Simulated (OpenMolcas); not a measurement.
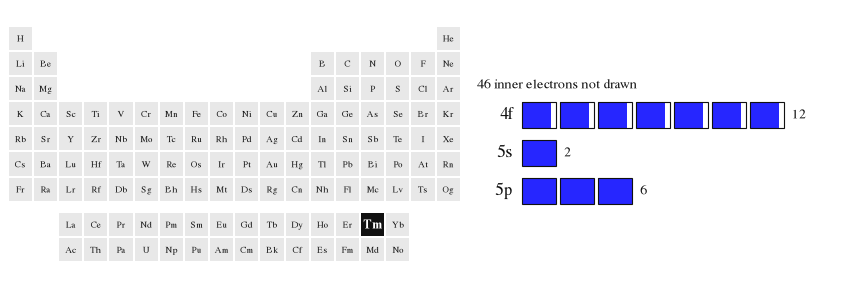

Left, the place of thulium in the periodic table; right, the outer shells of the leading configuration of the lowest level: a box for each of the 2l + 1 orbitals, shaded by the share of the shell that is filled, with the electron count at the right.

**Run report: Tm³⁺, multiconfigurational calculation**

- system: Tm³⁺, among 8 point charges of −0.5 e at 2.79 Å, hexagonal bipyramid (D6h), axial distortion 1.03, whose field is part of the energies.
- method: state-averaged SS-CASPT2, IPEA shift 0.25, imaginary shift 0.1 hartree, closed shells 5s 5p correlated, active space 12 electrons in the shell 4f, basis ANO-RCC-VDZP, DKH2 scalar Hamiltonian, spin-orbit coupling by RASSI with atomic mean-field integrals (OpenMolcas)

**The program's output (extracts)**
```
--- CASPT2 ---
Orbital specifications:
      -----------------------

      Symmetry species                           1   2
                                                ag  au
      Frozen orbitals                           14   9
      Inactive orbitals                          1   3
      Active orbitals                            0   7
      Secondary orbitals                        21  13
      Deleted orbitals                           0   0
      Number of basis functions                 36  32
Type of calculation                        SS-CASPT2
      Fock operator                              state-specific
      IPEA shift                                 0.25
      Real shift                                 0.00
      Imaginary shift                            0.10
      The input orbitals will be transformed to quasi-canonical
Reference energy:      -13555.6332690372
      E2 (Non-variational):      -0.8338948405
      Shift correction:          -0.0002358803
      E2 (Variational):          -0.8341307208
      Total energy:          -13556.4673997581
      Residual norm:              0.0000000301
      Reference weight:           0.88802
      Contributions to the CASPT2 correlation energy
      Active & Virtual Only:         -0.4211548213
      One Inactive Excited:          -0.2671831113
      Two Inactive Excited:          -0.1455569079
Reference energy:      -13555.6332690372
      E2 (Non-variational):      -0.8338945180
      Shift correction:          -0.0002358792
      E2 (Variational):          -0.8341303972
      Total energy:          -13556.4673994344
      Residual norm:              0.0000000301
      Reference weight:           0.88802
      Contributions to the CASPT2 correlation energy
      Active & Virtual Only:         -0.4211547874
      One Inactive Excited:          -0.2671828690
      Two Inactive Excited:          -0.1455568616
::    CASPT2 Root  1     Total energy: -13556.46739976
::    CASPT2 Root  2     Total energy: -13556.46739943
::    CASPT2 Root  3     Total energy: -13556.46664074
::    CASPT2 Root  4     Total energy: -13556.46664198
::    CASPT2 Root  5     Total energy: -13556.46576140
::    CASPT2 Root  6     Total energy: -13556.46570961
::    CASPT2 Root  7     Total energy: -13556.46584923
::    CASPT2 Root  8     Total energy: -13556.46592896
::    CASPT2 Root  9     Total energy: -13556.46572438
::    CASPT2 Root 10     Total energy: -13556.46573847
::    CASPT2 Root 11     Total energy: -13556.46529672
::    CASPT2 Root 12     Total energy: -13556.43568093
::    CASPT2 Root 13     Total energy: -13556.43662906
::    CASPT2 Root 14     Total energy: -13556.43663078
::    CASPT2 Root 15     Total energy: -13556.43637620
::    CASPT2 Root 16     Total energy: -13556.43635878
::    CASPT2 Root 17     Total energy: -13556.43584813
::    CASPT2 Root 18     Total energy: -13556.43583431
::    CASPT2 Root 19     Total energy: -13556.31722429
::    CASPT2 Root 20     Total energy: -13556.31587680
::    CASPT2 Root 21     Total energy: -13556.31587656
--- CASPT2 ---
Orbital specifications:
      -----------------------

      Symmetry species                           1   2
                                                ag  au
      Frozen orbitals                           14   9
      Inactive orbitals                          1   3
      Active orbitals                            0   7
      Secondary orbitals                        21  13
      Deleted orbitals                           0   0
      Number of basis functions                 36  32
Type of calculation                        SS-CASPT2
      Fock operator                              state-specific
      IPEA shift                                 0.25
      Real shift                                 0.00
      Imaginary shift                            0.10
      The input orbitals will be transformed to quasi-canonical
Reference energy:      -13555.5916670171
      E2 (Non-variational):      -0.8312956240
      Shift correction:          -0.0002346223
      E2 (Variational):          -0.8315302463
      Total energy:          -13556.4231972634
      Residual norm:              0.0000001867
      Reference weight:           0.88881
      Contributions to the CASPT2 correlation energy
      Active & Virtual Only:         -0.4198264019
      One Inactive Excited:          -0.2659121256
      Two Inactive Excited:          -0.1455570965
Reference energy:      -13555.5916132343
      E2 (Non-variational):      -0.8312797737
      Shift correction:          -0.0002345963
      E2 (Variational):          -0.8315143700
      Total energy:          -13556.4231276043
      Residual norm:              0.0000001857
      Reference weight:           0.88881
      Contributions to the CASPT2 correlation energy
      Active & Virtual Only:         -0.4198138844
      One Inactive Excited:          -0.2659084809
      Two Inactive Excited:          -0.1455574084
::    CASPT2 Root  1     Total energy: -13556.42319726
::    CASPT2 Root  2     Total energy: -13556.42312760
::    CASPT2 Root  3     Total energy: -13556.42305984
::    CASPT2 Root  4     Total energy: -13556.42304443
::    CASPT2 Root  5     Total energy: -13556.42599704
::    CASPT2 Root  6     Total energy: -13556.42606359
::    CASPT2 Root  7     Total energy: -13556.42606519
::    CASPT2 Root  8     Total energy: -13556.42606585
::    CASPT2 Root  9     Total energy: -13556.42459313
::    CASPT2 Root 10     Total energy: -13556.35092800
::    CASPT2 Root 11     Total energy: -13556.35076450
::    CASPT2 Root 12     Total energy: -13556.35076408
::    CASPT2 Root 13     Total energy: -13556.34989561
::    CASPT2 Root 14     Total energy: -13556.34996206
::    CASPT2 Root 15     Total energy: -13556.31722976
::    CASPT2 Root 16     Total energy: -13556.31724398
::    CASPT2 Root 17     Total energy: -13556.32132681
::    CASPT2 Root 18     Total energy: -13556.32132686
::    CASPT2 Root 19     Total energy: -13556.32131167
::    CASPT2 Root 20     Total energy: -13556.32131479
::    CASPT2 Root 21     Total energy: -13556.32130386
::    CASPT2 Root 22     Total energy: -13556.32129141
::    CASPT2 Root 23     Total energy: -13556.31965705
::    CASPT2 Root 24     Total energy: -13556.31973733
::    CASPT2 Root 25     Total energy: -13556.31655866
::    CASPT2 Root 26     Total energy: -13556.31655081
::    CASPT2 Root 27     Total energy: -13556.31806075
```

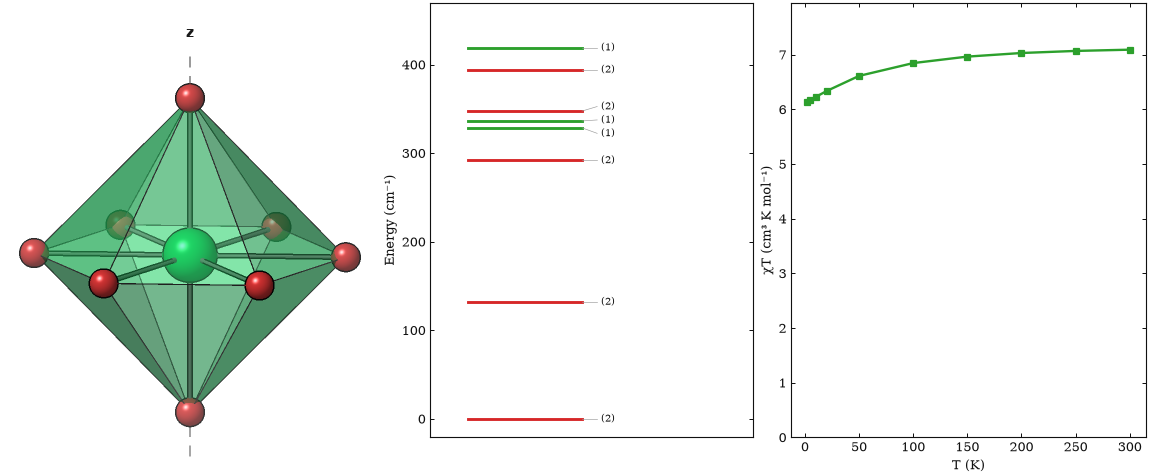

Tm³⁺ (4f¹²) among 8 point charges of −0.5 e at 2.79 Å, arranged as: hexagonal bipyramid (D6h), axial distortion 1.03, with its levels and susceptibility. Labels give the representation in O, Td, D4 or D3 as the site allows (double group for half-integer spin) where it could be assigned and, in brackets, the degeneracy; spin-free states, where drawn, share the zero of the spin-orbit levels. Powder susceptibility by Van Vleck's formula. The ground level is doubly degenerate, 99 % from states of spin multiplicity 3 (of the 28 states of multiplicity 1, 27 enter the spin-orbit step), effective J = 6.00, with |mJ| = 6 the largest share (100 %). Its principal g values are 0.00, 0.00 and 13.99, easy-axis. The next level lies at 132 cm⁻¹. The lowest J multiplet spreads over 419 cm⁻¹. χT is 6.14 cm³ K mol⁻¹ at 2 K and 7.09 at 300 K, an effective moment of 7.53 μB.

**The input**
```
&GATEWAY
Coord
1

Tm 0.0 0.0 0.0
Basis=ANO-RCC-VDZP
Group=XYZ
NoMove
AngMom=0.0 0.0 0.0
AMFI
XField
4 Angstrom 0
2.790000 0.000000 0.000000 -0.500000
1.395000 2.416211 0.000000 -0.500000
1.395000 -2.416211 0.000000 -0.500000
0.000000 0.000000 2.873700 -0.500000
&SEWARD
&RASSCF
FileOrb=start.orb
Symmetry=1
Spin=3
nActEl=12 0 0
Inactive=15 12
Ras2=0 7
CIRoot=21 21 1
SDav=21
CIMx=300
Iter=120 100
PrWF=0.3
OrbListing=Nothing
MaxOrb=0
>>> COPY $Project.JobIph JOB001
&RASSCF
FileOrb=start.orb
Symmetry=1
Spin=1
nActEl=12 0 0
Inactive=15 12
Ras2=0 7
CIRoot=28 28 1
SDav=28
CIMx=300
Iter=120 100
PrWF=0.3
OrbListing=Nothing
MaxOrb=0
CIOnly
>>> COPY $Project.JobIph JOB002
&RASSI
NrOfJobIphs=2 21 27
1 2 3 4 5 6 7 8 9 10 11 12 13 14 15 16 17 18 19 20 21
1 2 3 4 5 6 7 8 9 10 11 12 13 14 15 16 17 18 19 20 21 22 23 24 25 26 27
IphNames
JOB001
JOB002
EJob
SpinOrbit
DIPRint=1.0
SOCoupling=1000.0
Subsets=2
Property=9
'ANGMOM' 1 'ANGMOM' 2 'ANGMOM' 3 'MLTPL  1' 1 'MLTPL  1' 2 'MLTPL  1' 3
'AMFI' 1 'AMFI' 2 'AMFI' 3
SOProperty=3
'ANGMOM' 1 'ANGMOM' 2 'ANGMOM' 3
>>> COPY JOB001 $Project.JobIph
&CASPT2
Multistate=21 1 2 3 4 5 6 7 8 9 10 11 12 13 14 15 16 17 18 19 20 21
NoMult
Frozen=14 9
IPEA=0.25
Imaginary=0.1
MaxIter=60
WThr=0.0 0.3 0.05
PrWF=0.5
NoMix
>>> COPY JOB002 $Project.JobIph
&CASPT2
Multistate=27 1 2 3 4 5 6 7 8 9 10 11 12 13 14 15 16 17 18 19 20 21 22
23 24 25 26 27
NoMult
Frozen=14 9
IPEA=0.25
Imaginary=0.1
MaxIter=60
WThr=0.0 0.3 0.05
PrWF=0.5
NoMix
```

The file start.orb holds starting orbitals from an earlier step. A driver script formed the levels outside the program, from RASSI's spin-orbit matrix and the CASPT2 energies (for multi-state variants, the effective Hamiltonian), averaged over the components of each term or state. The log and the time are those of the CASPT2 step.

Command:
```bash
OMP_NUM_THREADS=1 MOLCAS_MEM=2252 MOLCAS_PROJECT=a pymolcas a.inp > a.log  # once for each step of the input, in one work folder
```

**Summary**

- outcome: converged
- energy of the lowest spin-free term: −13556.46740 hartree
- energy of the lowest spin-orbit level: −13556.49955 hartree
- CASPT2 correlation energy: −0.8341 hartree
- largest spread among components of a term: 17.6 cm⁻¹
- lowest reference weight: 0.885
- hardware: 1 thread of Arm Neoverse V2, 24 GiB of memory available, shared host
- wall time: 8.1 s

**Notes**

To bear in mind: point charges have no covalency.
